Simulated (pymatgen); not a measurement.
# Li₂Se: powder lines when the lattice is scaled

Li₂Se, cubic, space group Fm3̄m (No. 225), a = 6.005 Å. Kinematic patterns for Co Kα radiation (1.7903 Å), computed for this cell and for copies with all axes scaled by +0.5 % and +2.0 %.

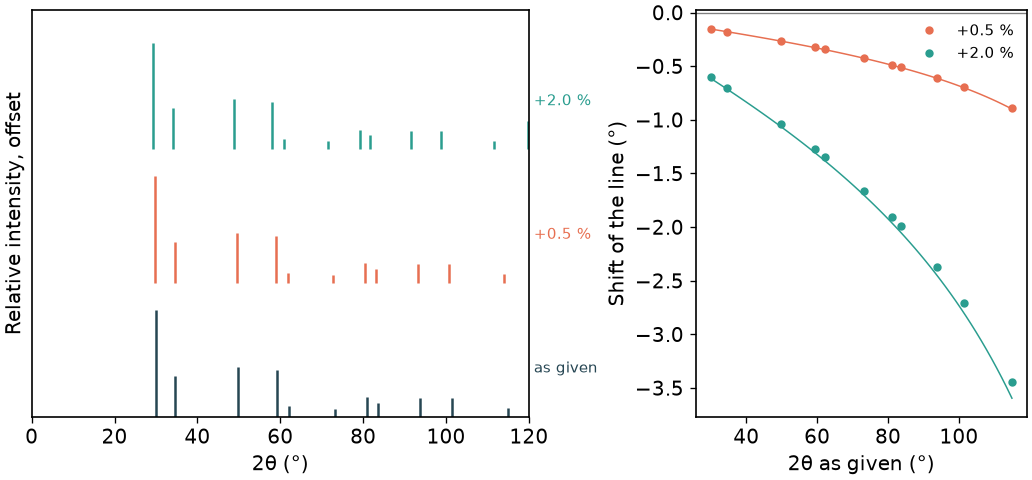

When every axis grows by 2.0 %, (111) at 29.93° moves by −0.60° and (440) at 114.97° by −3.44°. Differentiating Bragg's law gives Δ(2θ) = −2 tan θ · Δd/d (the curves on the right), so the same strain shifts lines at high angles most. That's why lattice constants are best taken from them.

Run times and hardware (pymatgen, X-ray powder pattern, Li2Se): 3 runs, 2.3 to 2.5 s each, on 1 thread of Arm Neoverse N1, shared host.
